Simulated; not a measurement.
# Si6O: the cost of one run

Program: an electronic-structure code. Level of theory: DFT PBE, scalar-relativistic, plane waves, PAW. These are calculated values, not measurements.

2 further runs of the same task are left out: 2 set aside as unsound or not needed.

### 1 The structure to begin with

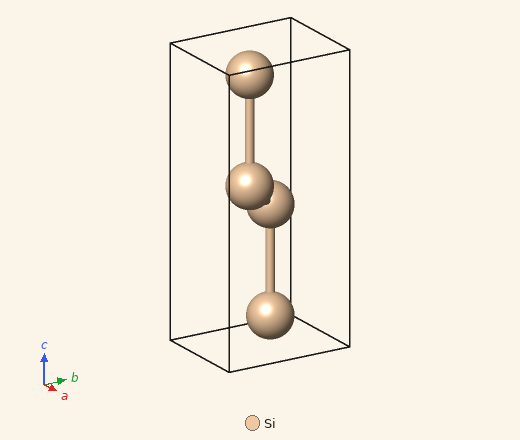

Start, viewed slightly off an axis; silicon light orange.

As a file:

```cif
data_structure
_symmetry_space_group_name_H-M 'P 1'
_symmetry_Int_Tables_number 1
_cell_length_a 3.8313
_cell_length_b 3.8313
_cell_length_c 6.3326
_cell_angle_alpha 90.000
_cell_angle_beta 90.000
_cell_angle_gamma 120.000
_cell_volume 80.50
loop_
_atom_site_label
_atom_site_type_symbol
_atom_site_fract_x
_atom_site_fract_y
_atom_site_fract_z
_atom_site_occupancy
Si1 Si 0.33333 0.66667 0.06301 1
Si2 Si 0.66667 0.33333 0.56301 1
Si3 Si 0.33333 0.66667 0.43699 1
Si4 Si 0.66667 0.33333 0.93699 1
```

The structure comes from the Materials Project (structure only).

### 7 Setting up the map

Atoms count from 1 in the order of the input.

O is moved over the surface cell; relaxed at each place: the height of the adsorbate's atoms; substrate rigid; the origin of the map has the adsorbate above Si6.

The axes are (1) position of O7 along the first surface vector, from above Si6: 6 values from 0.000 to 0.833, periodic; (2) position of O7 along the second surface vector, from above Si6: 6 values from 0.000 to 0.833, periodic.

Relaxed at each point: the height of the adsorbate's atoms; substrate rigid. Points are written as (first, second).

The two vectors of the plane (Å): (3.851, 0.000, 0.000); (-1.926, 3.335, 0.000).

(The set-up runs are not shown.)

### 8 Grid point (0/6, 0/6) of the map's two axes

input.yaml

```yaml
crystal:
  lattice:
    - [3.8512806261, 0.0, 0.0]
    - [-1.9256403131, 3.3353068593, 0.0]
    - [0.0, 0.0, 22.5327139716]
  atoms:
    - { symbol: Si, position: [0.6666666667, 0.3333333333, 0.1775196723] }
    - { symbol: Si, position: [0.3333333333, 0.6666666667, 0.213073034] }
    - { symbol: Si, position: [0.3333333333, 0.6666666667, 0.3187592658] }
    - { symbol: Si, position: [0.6666666667, 0.3333333333, 0.3526875901] }
    - { symbol: Si, position: [0.6666666667, 0.3333333333, 0.4598337302] }
    - { symbol: Si, position: [0.3333333333, 0.6666666667, 0.4896309422] }
    - { symbol: O, position: [0.3333333333, 0.6666666667, 0.5686271963], spin: 2.0 }
basis:
  ecutwfc: 420
kpoints:
  mp_grid: { grid: [9, 9, 1] }
hamiltonian:
  xc: pbe
scf:
  occupations: { method: gaussian, width: 0.05 }
output:
  forces: true
  eigenvalues: true
  populations: true
magnetization:
  spin_polarized: true
relax:
  adjacent_minimum: "off"
  f_tol: 0.025
  max_steps: 16
  constraints: [{ sites: [0, 1, 2, 3, 4, 5] }, { sites: [6], fix: xy }]
efield:
  axis: 3
  dipole_correction: true
  ramp_width: 0.04
```

Launch:

```console
dft run input.yaml --threads 1 --pin off --max-ram 3072MiB --backend cpu --events-out ev --progress --plain --runs-dir out
```

What time and memory should one allow on 1 thread of AMD EPYC 9R45 (Zen 5), shared host?

About 48 s, with a peak of 0.59 GiB.
